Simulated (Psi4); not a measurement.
**C4H6 (SMILES CC1=CC1) at HSE06/def2-SVP**

Aim: the vertical ionisation energy of C4H6 at HSE06/def2-SVP, from 2 runs. 

Program for the calculation: Psi4 1.11.

1 further run of the same task is left out (set aside as unsound or not needed). Runs told in other sessions of the task aren't counted.

**Measured values to compare with.**

From NIST CCCBDB, for the gas: dipole moment 0.84 D.

How close the calculation comes is told below.

### Step 1. The system as given

The species is C4H6 (10 atoms), meant as a singlet with charge 0. SMILES: `CC1=CC1`. The shape is that of a PBE0-D4/def2-TZVP optimisation.

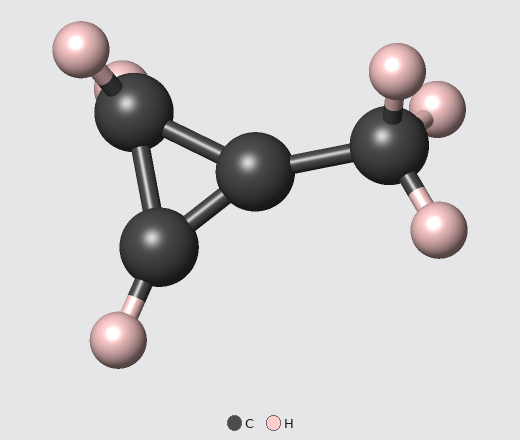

The structure, seen from a chosen angle (carbon dark grey, hydrogen pink).

### Step 2. A single-point energy at HSE06/def2-SVP

Input file c4h6.xyz:

```xyz
10
C4H6
C     -1.052000     0.764450    -0.696000
C     -0.077490    -0.131870    -0.065620
C      0.394240    -1.304990     0.184780
C      1.141980    -0.163730     0.805090
H     -1.795560     0.210480    -1.271520
H     -1.567100     1.360960     0.062940
H     -0.545630     1.469970    -1.361510
H      0.347530    -2.374650     0.071740
H      1.046760     0.029530     1.875710
H      2.107280     0.139860     0.394370
```

Input file c4h6.py:

```python
import psi4

psi4.set_memory(2200000000)
psi4.set_num_threads(1)
psi4.set_output_file('run.log', False)

with open('c4h6.xyz') as f:
    atoms = ''.join(f.readlines()[2:])
molecule = psi4.geometry('0 1\n' + atoms + 'symmetry c1\nno_reorient\nno_com')

psi4.set_options({
    'puream': True,
    'e_convergence': 1e-09,
    'd_convergence': 1e-08,
    'scf_type': 'pk',
    'dft_radial_points': 99,
    'dft_spherical_points': 590,
})

result, w = psi4.energy('hse06/def2-SVP', molecule=molecule, return_wfn=True)
print('E =', round(result, 9))
```

Run with:

```console
$ python c4h6.py
```

run.log:

```text
h
    h
    h

    -----------------------------------------------------------------------

    Memory:     2.0 GiB
    Threads:    1
                ecpint, einsums, f̶o̶r̶t̶e̶, gauxc, gcp, g̶d̶m̶a̶, geometric, g̶p̶u̶_̶d̶f̶c̶c̶,
                i̶n̶t̶e̶g̶r̶a̶t̶o̶r̶x̶x̶, i̶p̶i̶, libefp, m̶d̶i̶, m̶p̶2̶d̶, m̶r̶c̶c̶, ooo,
                o̶p̶e̶n̶f̶e̶r̶m̶i̶o̶n̶p̶s̶i̶4̶, pcmsolver, p̶s̶i̶4̶f̶o̶c̶k̶c̶i̶, p̶s̶i̶x̶a̶s̶,
                p̶y̶e̶i̶n̶s̶u̶m̶s̶, r̶e̶s̶p̶, s̶i̶m̶i̶n̶t̶, s̶n̶s̶m̶p̶2̶,
                v̶2̶r̶d̶m̶_̶c̶a̶s̶s̶c̶f̶

   => Loading Basis Set <=

    Name: DEF2-SVP
    Role: ORBITAL
    Keyword: BASIS

         ---------------------------------------------------------
                                   SCF
                              RKS Reference
                        1 Threads,   2098 MiB Core
         ---------------------------------------------------------

  ==> Geometry <==

    Molecular point group: c1
    Full point group: C1

    Geometry (in Angstrom), charge = 0, multiplicity = 1:

       Center              X                  Y                   Z               Mass
    ------------   -----------------  -----------------  -----------------  -----------------
         C           -1.052000000000     0.764450000000    -0.696000000000    12.000000000000
         C           -0.077490000000    -0.131870000000    -0.065620000000    12.000000000000
         C            0.394240000000    -1.304990000000     0.184780000000    12.000000000000
         C            1.141980000000    -0.163730000000     0.805090000000    12.000000000000
         H           -1.795560000000     0.210480000000    -1.271520000000     1.007825032230
         H           -1.567100000000     1.360960000000     0.062940000000     1.007825032230
         H           -0.545630000000     1.469970000000    -1.361510000000     1.007825032230
         H            0.347530000000    -2.374650000000     0.071740000000     1.007825032230
         H            1.046760000000     0.029530000000     1.875710000000     1.007825032230
         H            2.107280000000     0.139860000000     0.394370000000     1.007825032230

  Running in c1 symmetry.

  Rotational constants: A =      0.68290  B =      0.21026  C =      0.17133 [cm^-1]
  Rotational constants: A =  20472.79346  B =   6303.54773  C =   5136.31274 [MHz]
  Nuclear repulsion =  108.734770491824392

  Charge       = 0
  Multiplicity = 1
  Electrons    = 30
  Nalpha       = 15
  Nbeta        = 15

  ==> Algorithm <==

  SCF Algorithm Type is PK.
  DIIS enabled.
  MOM disabled.
  Fractional occupation disabled.
  Guess Type is SAD.
  Energy threshold   = 1.00e-09
  Density threshold  = 1.00e-08
  Integral threshold = 1.00e-12

  ==> Primary Basis <==

  Basis Set: DEF2-SVP
    Blend: DEF2-SVP
    Number of shells: 42
    Number of basis functions: 86
    Number of Cartesian functions: 90
    Spherical Harmonics?: true
    Max angular momentum: 2

  ==> DFT Potential <==

   => LibXC <=

    Version 7.1.2

   => Composite Functional: HSE06 <=

    HSE06 Hyb-GGA Exchange-Correlation Functional

    Deriv               =              1
    GGA                 =           TRUE
    Meta                =          FALSE

    Exchange Hybrid     =           TRUE
    MP2 Hybrid          =          FALSE

   => Exchange Functionals <=

    1.0000   short-range part of the PBE (default w=0 gives PBEh) [omega = 0.1100]
    -0.2500   short-range part of the PBE (default w=0 gives PBEh) [omega = 0.1100]

   => Exact (HF) Exchange <=

    -0.2500            HF,LR [omega = 0.1100]
    0.2500               HF

   => Correlation Functionals <=

    1.0000   Perdew, Burke & Ernzerhof

   => LibXC Density Thresholds  <==

    XC_HYB_GGA_XC_HSE06:  1.00E-15

   => Molecular Quadrature <=

    Radial Scheme          =       TREUTLER
    Pruning Scheme         =           NONE
    Nuclear Scheme         =       TREUTLER

    Blocking Scheme        =         OCTREE
    BS radius alpha        =              1
    Pruning alpha          =              1
    Radial Points          =             99
    Spherical Points       =            590
    Total Points           =         550300
    Total Blocks           =           3905
    Max Points             =            256
    Max Functions          =             86
    Weights Tolerance      =       1.00E-15

  ==> Integral Setup <==

  Using in-core PK algorithm.
   Calculation information:
      Number of atoms:                  10
      Number of AO shells:              42
      Number of primitives:             78
      Number of atomic orbitals:        90
      Number of basis functions:        86

      Integral cutoff                 1.00e-12
      Number of threads:                 1

  Performing in-core PK
  Using 20998233 doubles for integral storage.
  We computed 397717 shell quartets total.
  Whereas there are 408156 unique shell quartets.

  Computing range-separated integrals for PK
  We computed 397717 wK shell quartets total.
  Whereas there are 408156 wK unique shell quartets.

  ==> DiskJK: Disk-Based J/K Matrices <==

    J tasked:                  Yes
    K tasked:                  Yes
    wK tasked:                 Yes
    Omega:               1.100E-01
    Memory [MiB]:              417
    Schwarz Cutoff:          1E-12

  Cached 50.0% of DFT collocation blocks in 0.565 [GiB].

  Minimum eigenvalue in the overlap matrix is 1.1686313611E-03.
  Reciprocal condition number of the overlap matrix is 2.0029095540E-04.
    Using symmetric orthogonalization.

  ==> Pre-Iterations <==

  SCF Guess: Superposition of Atomic Densities via on-the-fly atomic UHF (no occupation information).

   -------------------------
    Irrep   Nso     Nmo
   -------------------------
     A         86      86
   -------------------------
    Total      86      86
   -------------------------

  ==> Iterations <==

                        Total Energy        Delta E     RMS |[F,P]|

   @RKS iter SAD:  -155.31208992759676   -1.55312e+02   0.00000e+00
   @RKS iter   1:  -155.32588230074975   -1.37924e-02   8.69992e-03 ADIIS/DIIS
   @RKS iter   2:  -155.24583195818548    8.00503e-02   9.78153e-03 ADIIS/DIIS
   @RKS iter   3:  -155.64839736046775   -4.02565e-01   1.15935e-03 ADIIS/DIIS
   @RKS iter   4:  -155.65146626883089   -3.06891e-03   7.33595e-04 ADIIS/DIIS
   @RKS iter   5:  -155.65341771547614   -1.95145e-03   1.36738e-04 ADIIS/DIIS
   @RKS iter   6:  -155.65348744912683   -6.97337e-05   2.71556e-05 DIIS
   @RKS iter   7:  -155.65349023155375   -2.78243e-06   3.85541e-06 DIIS
   @RKS iter   8:  -155.65349027115269   -3.95989e-08   2.34004e-06 DIIS
   @RKS iter   9:  -155.65349029185109   -2.06984e-08   1.76299e-07 DIIS
   @RKS iter  10:  -155.65349029199689   -1.45803e-10   3.03279e-08 DIIS
   @RKS iter  11:  -155.65349029199928   -2.38742e-12   6.53129e-09 DIIS
  Energy and wave function converged.

  ==> Post-Iterations <==

   Electrons on quadrature grid:
      Ntotal   =   30.0000002583 ; deviation = 2.583e-07

    Orbital Energies [Eh]
    ---------------------

    Doubly Occupied:

       1A    -10.231680     2A    -10.228032     3A    -10.220656
       4A    -10.219832     5A     -0.874363     6A     -0.733477
       7A     -0.584138     8A     -0.527340     9A     -0.466426
      10A     -0.443024    11A     -0.426136    12A     -0.400598
      13A     -0.327360    14A     -0.281731    15A     -0.234991

    Virtual:

      16A      0.012408    17A      0.070381    18A      0.101628
      19A      0.107157    20A      0.116532    21A      0.136351
      22A      0.148951    23A      0.179734    24A      0.217759
      25A      0.250461    26A      0.319294    27A      0.343755
      28A      0.419172    29A      0.450468    30A      0.467739
      31A      0.511047    32A      0.537531    33A      0.582203
      34A      0.592772    35A      0.627639    36A      0.642876
      37A      0.645136    38A      0.661673    39A      0.666276
      40A      0.675108    41A      0.689089    42A      0.700198
      43A      0.708278    44A      0.740120    45A      0.852523
      46A      0.885509    47A      0.960409    48A      1.130856
      49A      1.147257    50A      1.214907    51A      1.356098
      52A      1.421712    53A      1.472798    54A      1.521289
      55A      1.543031    56A      1.591815    57A      1.599070
      58A      1.680868    59A      1.729732    60A      1.755592
      61A      1.800862    62A      1.820349    63A      1.850910
      64A      1.873246    65A      1.907054    66A      1.968444
      67A      1.983887    68A      2.002680    69A      2.108082
      70A      2.212021    71A      2.246889    72A      2.256530
      73A      2.326647    74A      2.408081    75A      2.423653
      76A      2.445604    77A      2.567957    78A      2.676376
      79A      2.759425    80A      2.841741    81A      2.884054
      82A      2.900134    83A      2.936930    84A      3.019911
      85A      3.121913    86A      3.457063

    Final Occupation by Irrep:
              A
    DOCC [    15 ]
    NA   [    15 ]
    NB   [    15 ]

  @RKS Final Energy:  -155.65349029199928

   => Energetics <=

    Nuclear Repulsion Energy =            108.7347704918243920
    One-Electron Energy =                -423.0420774151417049
    Two-Electron Energy =                 177.1219251769667551
    DFT Exchange-Correlation Energy =     -18.4681085456487182
    Empirical Dispersion Energy =           0.0000000000000000
    VV10 Nonlocal Energy =                  0.0000000000000000
    Total Energy =                       -155.6534902919992760

Computation Completed

Properties will be evaluated at   0.000000,   0.000000,   0.000000 [a0]

Properties computed using the SCF density matrix

 Multipole Moments:

 ------------------------------------------------------------------------------------
     Multipole            Electronic (a.u.)      Nuclear  (a.u.)        Total (a.u.)
 ------------------------------------------------------------------------------------

 L = 1.  Multiply by 2.5417464519 to convert [e a0] to [Debye]
 Dipole X            :         -4.1402753            3.8430604           -0.2972149
 Dipole Y            :          7.9909206           -7.9003591            0.0905614
 Dipole Z            :         -2.3623085            2.1566121           -0.2056964
 Magnitude           :                                                    0.3726246

 ------------------------------------------------------------------------------------

	total time  =         28 seconds =       0.47 minutes
```

Standard output:

```text
E = -155.653490292
```

Run time: 30 s. Hardware: 1 thread of Intel Xeon 6975P-C (Granite Rapids), shared host; peak memory 0.98 GiB.

(Part 1 of 2 ends here.)
